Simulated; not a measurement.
# Single-point calculation, with input and output: WHS2

WHS2 (slab, 4 atoms in the cell), computed with DFT, PBE, dispersion d3bj, plane waves, PAW, spin-polarised.

The structure derives from an entry of the Crystallography Open Database.

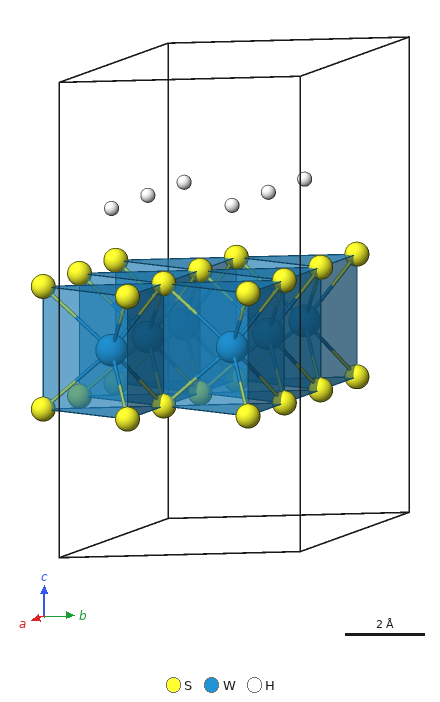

The structure as given in the input (polyhedral view of the 3 × 2 repeat of the cell, with the vacuum cut short, seen slightly off an axis; polyhedra are completed across the faces of the cell). An atom can appear more than once, as a periodic image.

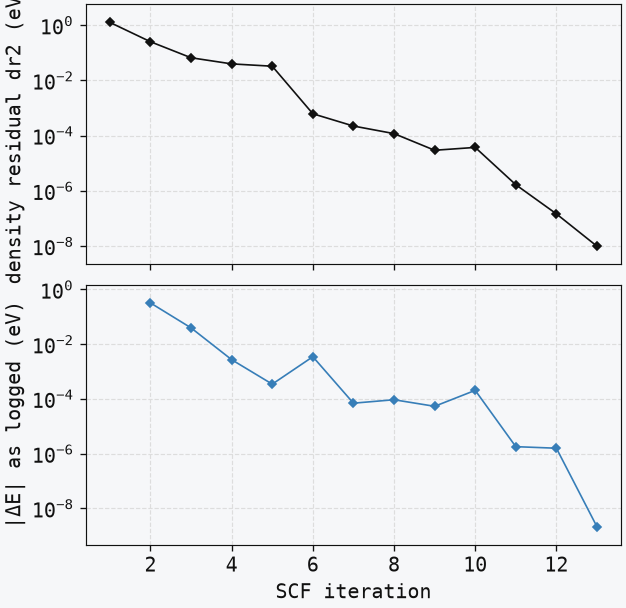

Convergence of the self-consistent field: density residual dr2 and size of the energy change against the SCF iteration. The residual falls almost steadily, with no more than small rises.

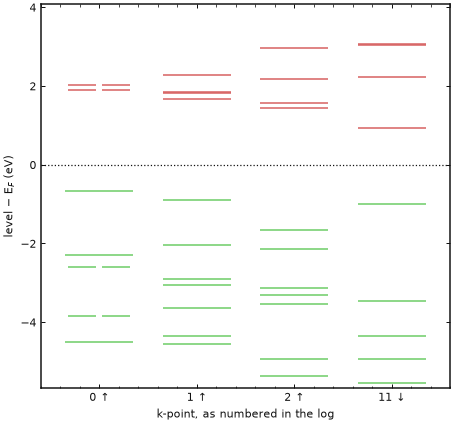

Kohn–Sham levels near the Fermi level (dotted) at the few k-points that the log prints; levels within 0.02 eV of each other stand side by side. Among these points the highest filled and lowest empty levels are 1.60 eV apart; the gap on the full mesh, 1.34 eV, has an edge at a point that isn't printed.

These pictures come from the run below.

## Input file
```yaml
crystal:
  lattice:
    - [3.1595457497, 0.0, 0.0]
    - [-1.5797728749, 2.7362468836, 0.0]
    - [0.0, 0.0, 18.652128786]
  atoms:
    - { symbol: S, position: [0.3333333333, 0.6666666667, 0.2144527333] }
    - { symbol: W, position: [0.6666666667, 0.3333333333, 0.2989505582] }
    - { symbol: S, position: [0.3333333333, 0.6666666667, 0.3834483918] }
    - { symbol: H, position: [0.6666666667, 1.3333333333, 0.4941808919], spin: 1.0 }
kpoints:
  mp_grid: { grid: [9, 9, 1] }
hamiltonian:
  xc: pbe
  pseudopotentials: { kind: paw, source: dft }
  dispersion: d3bj
scf:
  occupations: { method: gaussian, width: 0.05 }
  initial_density: { chi_scale: 0.0 }
output:
  forces: true
  eigenvalues: true
magnetization:
  spin_polarized: true
efield:
  axis: 3
  dipole_correction: true
  ramp_width: 0.04
```

Command:
```bash
dft run input.yaml --threads 1 --pin off --max-ram 3072MiB --backend cpu --events-out ev --progress --plain --runs-dir out
```

## What the program printed
```
Engine: dft, aarch64-unknown-linux-gnu
Pseudopotentials: kind: paw
Pseudopotential: S, paw, valence charge 6, recommended cutoff 510 eV (normal), S.paw
Pseudopotential: W, paw, valence charge 28, recommended cutoff 760 eV (normal), W.paw
Pseudopotential: H, paw, valence charge 1, recommended cutoff 800 eV (normal), H.paw
Functional definition: PBE
  parameter kappa = 0.804
  parameter beta = 0.06672455060314922
  exchange = pbe_x(kappa = kappa, mu = beta*pi^2/3)
  correlation = pbe_c(beta = beta)
Crystal: 4 atoms, lattice volume = 161.253 Å³
Basis set: ecut = 800 eV, 8385 PW (Γ), exchange–correlation on 72×72×400 points (8 copies of the dense FFT grid, shifted against one another)
Bands: 26, of which v1, the nominal top of the filled ones, is band 21 counted from 1 (20 counted from 0)
Symmetry: 6 space group operations
k-points: 12 of 81 (time reversal used)
Non-local potential: S, projectors of the file, l = 0: 2, l = 1: 2, l = 2: 2
Non-local potential: W, projectors of the file, l = 0: 3, l = 1: 3, l = 2: 2, l = 3: 3
Non-local potential: H, projectors of the file, l = 0: 2, l = 1: 1, l = 2: 1
PAW form: soft (Blöchl's): semilocal exchange-correlation on the pseudo side does not see the compensation charge
PAW one-centre angular grid: S, 110 points (default); XC on 64 Gauss nodes
PAW one-centre angular grid: W, 590 points (default); XC on 64 Gauss nodes
PAW one-centre angular grid: H, 110 points (default); XC on 64 Gauss nodes
Starting moments: Σ|m| = 1 μB on 1 of 4 sites
Initial wavefunctions: pseudopotential atomic-orbital guess
Functional: x = pbe(κ = 0.804, μ = 0.2195149727645171), c = pbe(β = 0.06672455060314922)
iter 1 solved again at ethr=3.04e-3 eV; its pass at ethr=3.10e-3 eV (dr2=1.24e0 eV) is discarded
SCF iter   1: F=—  HF=-19702.702185 eV  |F-HF|=—  |Δ(HF+E_count)|=         —  Δρ=1.37e-2 (↑1.37e-2 ↓1.34e-2)  dr2=1.26e0  dr2_m=6.08e-3  M=1.000 μB ∫|m|=1.001 μB  β_m=1.00  ethr=3.04e-3  p=0.001 e·Å  D=7.85e-4 V/Å  ΔV_dip=-0.01 eV  dr2_dipole=8.05e-6  V_vac-E_F(+/−)=5.68/5.69 eV  ⟨swp⟩=1.0  Hψ=5061  notcnv=0
efield: sawtooth ramp at fractional position 0.8343 (placed from the atoms, in the widest stretch of the axis that holds none; the zero of the levels goes with the place), width 0.0400; the density the first Hamiltonian is built on has a dipole p = 0.001 e·Å; the dipole correction subtracts the counter field D = 7.85e-4 V/Å, which shifts the + side's vacuum level by -0.01 eV against the − side's; the planar-averaged density in the ramp window peaks in size at 9.1e-7 e/Å³
preconditioner: auto → none  [insulator: Δε(μ)=1.275 eV  Ē_g=9.454 eV  σ=0.050 eV  W_gap=1.00  n_scr=12 (ndim 8)  ℏωp=12.7 eV  f_vac=0.586  D(μ)=0.00/eV (n_scr^D=0)  ε∞_Penn≈2.8]
SCF iter   2: F=—  HF=-19702.380253 eV  |F-HF|=—  |Δ(HF+E_count)|=   3.22e-1  Δρ=7.76e-3 (↑7.76e-3 ↓7.30e-3)  dr2=2.51e-1  dr2_m=2.28e-3  M=1.000 μB ∫|m|=1.003 μB  β_m=1.00  ethr=3.04e-3  p=0.002 e·Å  D=2.06e-3 V/Å  ΔV_dip=-0.04 eV  dr2_dipole=6.94e-4  V_vac-E_F(+/−)=5.11/5.15 eV  ⟨swp⟩=3.3  Hψ=1259  notcnv=0  defer=6  κ⁻¹=1.0e0(r=1)
SCF iter   3: F=—  HF=-19702.340871 eV  |F-HF|=—  |Δ(HF+E_count)|=   3.94e-2  Δρ=4.06e-3 (↑4.06e-3 ↓3.79e-3)  dr2=6.60e-2  dr2_m=6.17e-4  M=1.000 μB ∫|m|=1.004 μB  β_m=1.00  ethr=6.12e-4  p=-0.014 e·Å  D=-1.57e-2 V/Å  ΔV_dip=0.29 eV  dr2_dipole=1.53e-3  V_vac-E_F(+/−)=4.90/4.60 eV  ⟨swp⟩=3.1  Hψ=1099  notcnv=0  defer=18  κ⁻¹=1.3e-1(r=2)
SCF iter   4: F=—  HF=-19702.338160 eV  |F-HF|=—  |Δ(HF+E_count)|=   2.71e-3  Δρ=2.88e-3 (↑2.88e-3 ↓2.71e-3)  dr2=3.96e-2  dr2_m=3.15e-4  M=1.000 μB ∫|m|=1.004 μB  β_m=1.00  ethr=1.61e-4  p=-0.002 e·Å  D=-2.25e-3 V/Å  ΔV_dip=0.04 eV  dr2_dipole=5.47e-3  V_vac-E_F(+/−)=4.91/4.87 eV  ⟨swp⟩=3.7  Hψ=970  notcnv=0  defer=22  κ⁻¹=3.8e-2(r=3)
SCF iter   5: F=—  HF=-19702.337814 eV  |F-HF|=—  |Δ(HF+E_count)|=   3.46e-4  Δρ=1.40e-3 (↑1.40e-3 ↓1.39e-3)  dr2=3.26e-2  dr2_m=3.29e-5  M=1.000 μB ∫|m|=1.004 μB  β_m=1.00  ethr=9.67e-5  p=-0.024 e·Å  D=-2.64e-2 V/Å  ΔV_dip=0.49 eV  dr2_dipole=8.49e-3  V_vac-E_F(+/−)=5.07/4.58 eV  ⟨swp⟩=3.8  Hψ=1044  notcnv=0  defer=24  κ⁻¹=3.0e-2(r=4)
SCF iter   6: F=—  HF=-19702.334337 eV  |F-HF|=—  |Δ(HF+E_count)|=   3.48e-3  Δρ=4.25e-4 (↑4.25e-4 ↓4.23e-4)  dr2=6.18e-4  dr2_m=6.90e-7  M=1.000 μB ∫|m|=1.004 μB  β_m=1.20  ethr=7.95e-5  p=-0.013 e·Å  D=-1.45e-2 V/Å  ΔV_dip=0.27 eV  dr2_dipole=1.57e-5  V_vac-E_F(+/−)=4.95/4.68 eV  ⟨swp⟩=3.2  Hψ=918  notcnv=0  defer=25
Mixer restart at iter 6: flushing history
spin-set hold released at iteration 6 (site moments contracting): the magnetisation degrees of freedom join the quasi-Newton model from the next iteration; the mixer history was flushed
SCF iter   7: F=—  HF=-19702.334406 eV  |F-HF|=—  |Δ(HF+E_count)|=   6.96e-5  Δρ=2.89e-4 (↑2.88e-4 ↓2.89e-4)  dr2=2.22e-4  dr2_m=6.02e-7  M=1.000 μB ∫|m|=1.004 μB  β_m=1.20  ethr=1.51e-6  p=-0.011 e·Å  D=-1.27e-2 V/Å  ΔV_dip=0.24 eV  dr2_dipole=1.91e-6  V_vac-E_F(+/−)=4.92/4.68 eV  ⟨swp⟩=3.2  Hψ=1261  notcnv=0  defer=25  κ⁻¹=1.0e0(r=1)
density mixer auto → broyden: gapped, with few screened modes (density of states about μ 0.10 of a free-electron gas's, 12 screened modes)
SCF iter   8: F=—  HF=-19702.334499 eV  |F-HF|=—  |Δ(HF+E_count)|=   9.30e-5  Δρ=1.87e-4 (↑1.87e-4 ↓1.87e-4)  dr2=1.18e-4  dr2_m=9.99e-9  M=1.000 μB ∫|m|=1.004 μB  β_m=1.20  ethr=5.41e-7  p=-0.011 e·Å  D=-1.19e-2 V/Å  ΔV_dip=0.22 eV  dr2_dipole=2.31e-7  V_vac-E_F(+/−)=4.91/4.69 eV  ⟨swp⟩=2.4  Hψ=893  notcnv=0  defer=25  κ⁻¹=4.1e-1(r=2)
SCF iter   9: F=—  HF=-19702.334553 eV  |F-HF|=—  |Δ(HF+E_count)|=   5.35e-5  Δρ=9.50e-5 (↑9.44e-5 ↓9.50e-5)  dr2=2.94e-5  dr2_m=3.25e-8  M=1.000 μB ∫|m|=1.004 μB  β_m=1.20  ethr=2.88e-7  p=-0.011 e·Å  D=-1.19e-2 V/Å  ΔV_dip=0.22 eV  dr2_dipole=2.08e-6  V_vac-E_F(+/−)=4.90/4.68 eV  ⟨swp⟩=2.0  Hψ=727  notcnv=0  defer=25  κ⁻¹=8.1e-2(r=3)
SCF iter  10: F=—  HF=-19702.334757 eV  |F-HF|=—  |Δ(HF+E_count)|=   2.05e-4  Δρ=4.57e-5 (↑4.57e-5 ↓4.55e-5)  dr2=3.73e-5  dr2_m=8.21e-9  M=1.000 μB ∫|m|=1.004 μB  β_m=1.20  ethr=7.17e-8  p=-0.010 e·Å  D=-1.12e-2 V/Å  ΔV_dip=0.21 eV  dr2_dipole=1.16e-5  V_vac-E_F(+/−)=4.90/4.69 eV  ⟨swp⟩=2.0  Hψ=782  notcnv=0  defer=25  κ⁻¹=6.0e-2(r=4)
SCF iter  11: F=—  HF=-19702.334759 eV  |F-HF|=—  |Δ(HF+E_count)|=   1.79e-6  Δρ=2.01e-5 (↑1.92e-5 ↓2.01e-5)  dr2=1.66e-6  dr2_m=8.01e-9  M=1.000 μB ∫|m|=1.004 μB  β_m=1.20  ethr=7.17e-8  p=-0.010 e·Å  D=-1.17e-2 V/Å  ΔV_dip=0.22 eV  dr2_dipole=3.88e-11  V_vac-E_F(+/−)=4.90/4.68 eV  ⟨swp⟩=2.0  Hψ=687  notcnv=0  defer=25  κ⁻¹=2.0e-3(r=5)
SCF iter  12: F=—  HF=-19702.334761 eV  |F-HF|=—  |Δ(HF+E_count)|=   1.57e-6  Δρ=5.15e-6 (↑5.15e-6 ↓5.06e-6)  dr2=1.46e-7  dr2_m=1.01e-9  M=1.000 μB ∫|m|=1.004 μB  β_m=1.20  ethr=4.05e-9  p=-0.011 e·Å  D=-1.18e-2 V/Å  ΔV_dip=0.22 eV  dr2_dipole=1.11e-9  V_vac-E_F(+/−)=4.90/4.68 eV  ⟨swp⟩=3.2  Hψ=1316  notcnv=0  defer=25  κ⁻¹=1.7e-4(r=6)
SCF iter  13: F=-19702.334761 eV  HF=-19702.334761 eV  |F-HF|=1.58e-8  |Δ(HF+E_count)|=   2.11e-9  Δρ=1.59e-6 (↑1.59e-6 ↓1.58e-6)  dr2=9.82e-9  dr2_m=2.29e-10  M=1.000 μB ∫|m|=1.004 μB  ethr=2.44e-10  p=-0.011 e·Å  D=-1.18e-2 V/Å  ΔV_dip=0.22 eV  dr2_dipole=1.22e-9  V_vac-E_F(+/−)=4.90/4.68 eV  ⟨swp⟩=14.6  Hψ=3200  notcnv=0
SCF 1 converged in 13 iterations: F = -19702.334761 eV  dr2 = 9.82e-9
  greatest PAW one-centre occupation: 0.998 electrons in one spin orbital (limit 2), on the W atom at site 1 (counted from 0), in its partial waves of l = 3
this state was not tested for a lower state beside it, because the mixer in use, unlike msr1, does not test its closes by its own steps (another_mixer; see scf.mixing.algorithm and scf.lower_state_search)
SCF converged after 13 iterations
Magnetization: 1.0000 μB (21.0000 up, 20.0000 down)
Absolute magnetization: 1.0039 μB (∫|ρ↑−ρ↓|, with the PAW one-centre terms)
Spin contamination: 0.0021 ħ² per cell (⟨S²⟩ above its minimum at these occupations)
Per-site moments (μB) at R_I (Å): [(0.0023950968426431967, 0.9944206521410759), (0.031439040756210346, 0.9944206521410759), (0.034285689790707195, 0.9944206959032994), (0.794870143505355, 1.1366931768488961)]
Free energy (F): -19702.334761 eV
Harris-Foulkes:  -19702.334761 eV  (|F-HF|=1.58e-8)
Internal energy: -19702.334761 eV  (E = F + TS)
E sigma→0 (E₀):  -19702.334761 eV
Fermi energy:    1.446042 eV
Dipole field:    D = -0.011770 V/Å  (p = -0.010489 e·Å, saw-weighted, corrected)
Work function:   Φ+ = 4.9037 eV   Φ− = 4.6841 eV
Levels:          The Fermi level and band energies are counted from a zero that moves with the ramp; work functions are not
--- Per-component energies (eV) ---
  E_band       = -853.009802
  E_kinetic    = 999.984678
  E_local      = -45843.935923  (includes V_loc(G=0)·N_el)
  E_nonlocal   = 1773.999560
  E_hartree    = 20832.899101
  E_xc         = -440.950860
  E_vxc        = -497.669409  (∫ρ·V_xc dr)
  E_paw        = -8753.895583  (= ΣΔE_a)
  E_vpaw       = 1049.266127  (= ΣTr[D̂ρ^β])
  E_aug_tail   = -0.000086  (compensation charges beyond the density's cutoff)
  E_efield     = 0.000062  (sawtooth field / dipole correction)
  E_vefield    = -0.455371  (∫n·V_field dr)
  E_ewald      = 11730.598710
  E_disp       = -1.034420  (pairwise vdW)
  E_smearing   = -0.000000  (= −TS)
  E_closure    = 0.000000  (closes the sum)
  Σ components = -19702.334761   (vs F -19702.334761, Δ=0.00e0)
--- Forces (eV/Å), atoms counted from 1 ---
  atom   1  S     -0.00000000     0.00000000    -0.00777333
  atom   2  W     -0.00000000    -0.00000000    -0.04555390
  atom   3  S     -0.00000000     0.00000000     0.05189238
  atom   4  H     -0.00000000     0.00000000     0.00144189
  max |Σ_I F_I| component: 7.04e-6 eV/Å
--- Band table (eV; the first three rows and the last of 24) ---
  k-point 0 ↑: bands = ["-73.5133", "-37.7853", "-37.6024", "-37.6024", "-27.7648", "-27.7648", "-27.7576", "-27.7434", "-27.7434", "-27.7404", "-27.7386", "-14.4294", "-12.8059", "-6.1687", "-3.0533", "-2.3976", "-2.3976", "-1.1531", "-1.1531", "-0.8431", "0.7758", "3.3478", "3.3478", "3.4800", "3.4800", "5.5787"]
  k-point 1 ↑: bands = ["-73.5112", "-37.7775", "-37.6455", "-37.6124", "-27.7649", "-27.7641", "-27.7563", "-27.7442", "-27.7437", "-27.7401", "-27.7398", "-14.2226", "-12.7270", "-5.9251", "-3.1046", "-2.9086", "-2.1962", "-1.6079", "-1.4648", "-0.5905", "0.5404", "3.1244", "3.2800", "3.3027", "3.7146", "5.9473"]
  k-point 2 ↑: bands = ["-73.5056", "-37.7576", "-37.7533", "-37.6376", "-27.7653", "-27.7626", "-27.7531", "-27.7462", "-27.7456", "-27.7425", "-27.7383", "-13.6582", "-12.5132", "-5.3513", "-3.9215", "-3.4927", "-2.0906", "-1.8666", "-1.6834", "-0.7015", "-0.2062", "2.8894", "3.0265", "3.6221", "4.4036", "6.6360"]
  k-point 11 ↓: bands = ["-73.4734", "-37.8476", "-37.8127", "-37.6788", "-27.7595", "-27.7570", "-27.7491", "-27.7432", "-27.7429", "-27.7407", "-27.7293", "-11.8835", "-11.8084", "-5.3920", "-4.9910", "-4.0998", "-3.4797", "-2.9088", "-2.0239", "0.4372", "2.3734", "3.6784", "4.4851", "4.5077", "6.0571", "7.4230"]
```

## Results in brief

- outcome: converged
- electrons treated: 41
- free energy: −19702.3348 eV
- Fermi energy: 1.446 eV
- gap on the k-point mesh: 1.34 eV
- net moment of the cell: 1.00 μB
- integrated absolute moment: 1.00 μB
- largest force (length of the vector): 0.052 eV/Å
- hardware: 1 thread of Arm Neoverse V1, 24 GiB of memory available, shared host
- wall time: 52 s
- peak memory: 0.72 GiB

## Remarks

Settings chosen away from the usual ones: hamiltonian.pseudopotentials set to {"kind": "paw", "source": "dft"}; scf.initial_density.chi_scale set to 0.0; basis.ecutwfc removed. Warnings of the run: the state was not tested for a lower one. Spin–orbit coupling is left out, which matters for W.
